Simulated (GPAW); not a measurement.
Two runs on Na2S (Fm-3m).

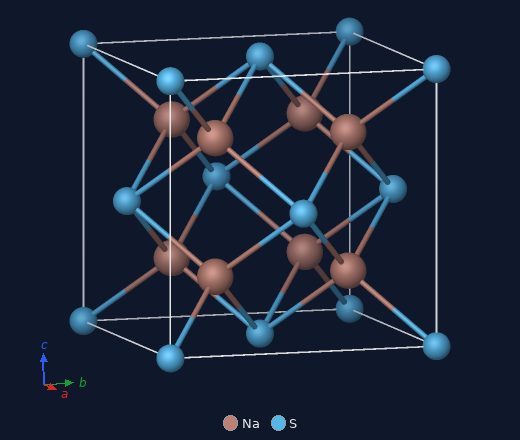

The structure (sodium pink, sulfur blue). Some periodic images of atoms are drawn too.

The database entry behind the starting cell differs from later determinations by our own check (about 0.15 % long), so it need not match the best structure at ambient conditions.

The structure is cubic, space group Fm-3m (No. 225). Conventional cell: a = 6.547 Å, b = 6.547 Å, c = 6.547 Å, α = 90.00°, β = 90.00°, γ = 90.00°. Nearest to Na lie 4 S at 2.83 Å. S has 8 Na at 2.83 Å nearest. Farther neighbours and most contacts between anions are not listed.

```
Na S
1.0
     0.00000    3.27350    3.27350
     3.27350    0.00000    3.27350
     3.27350    3.27350    0.00000
Na S
2 1
Cartesian
  1.6367 1.6367 1.6367
  4.9102 4.9102 4.9102
  0.0000 0.0000 0.0000
```

The cell and positions come from the Crystallography Open Database and are kept as given unless a step says otherwise.

The first (GPAW, G0W0 on PBE, PAW, 4×4×4 mesh, 149 bands, screening to 96 eV, Godby-Needs plasmon pole) moved the gap on the mesh from 2.49 eV to 4.07 eV.

**Question.** What gap does the second give (GPAW, one-shot PBE0 on PBE, PAW, 4×4×4 mesh, static)?

4.12 eV, that is +0.05 eV from the first. A hybrid holds a fixed share of exchange, and no screening is computed.

Measured cost of this study's runs, whether or not they are used above (GPAW, Na2S, 3 atoms, cutoff 450 eV), all on 4 MPI ranks of Arm Neoverse V2, shared host:

| run | level | k-mesh | bands | screening cutoff | frequencies | wall time |
| --- | --- | --- | --- | --- | --- | --- |
| SCF | PBE | 6×6×6 | – | – | – | 5 s |
| states at fixed density | PBE | 4×4×4 | 332 | – | – | 10 s |
| G0W0 | PBE | 4×4×4 | 149 | 96 eV | plasmon pole | 29 s |
| hybrid levels | PBE0 on PBE | 4×4×4 | – | – | – | 3.2 s |

Each time is that of one step. Some steps read the files of earlier runs, which need not all be listed here.

[Paths, hosts, dates, memory and timing lines, banners, echoed tables and standing remarks are left out of the program output.]

[Logs are printed without paths, hosts, clocks, repeated set-up lines and the standing remarks that a program may print on its own settings, such as how far it seeks lower states.]

[Runs of the session that timed out or met a known fault of the program may be left out.]

[Hosts, paths, dates, database ids (printed as entryN), source tags and the programs' standing remarks are cut or masked in the printed files.]
